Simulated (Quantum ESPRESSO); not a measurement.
# Which axis? Three views of WP

WP, orthorhombic, space group Pnma (No. 62); a = 5.654 Å, b = 3.210 Å and c = 6.185 Å. Cell and atoms were relaxed with LDA in Quantum ESPRESSO.

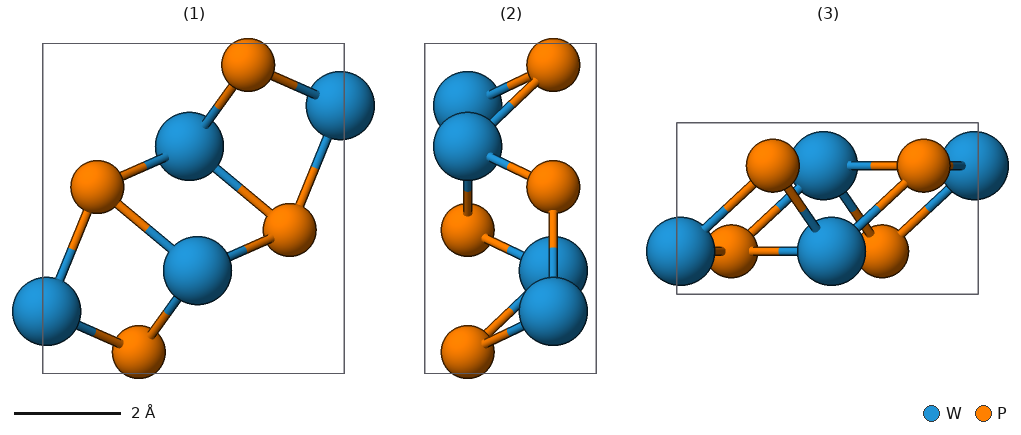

## Read from the plot

1. Panel (1) looks down which axis?
2. Panel (2) looks down which axis?
3. Panel (3) looks down which axis?

## Answers

1. Down b: its outline is spanned by a and c (5.65 by 6.18 Å), which the scale bar confirms.
2. Down a: its outline is spanned by b and c (3.21 by 6.18 Å), which the scale bar confirms.
3. Down c: its outline is spanned by a and b (5.65 by 3.21 Å), which the scale bar confirms.

Measured cost: 16 min on 4 MPI ranks of Arm Neoverse V1, shared host (Quantum ESPRESSO's pw.x, cell relaxation, LDA, PW, 8 atoms, k-mesh 4×8×4, cutoff 612.3 eV).

[This study's Quantum ESPRESSO runs used version 7.5.]
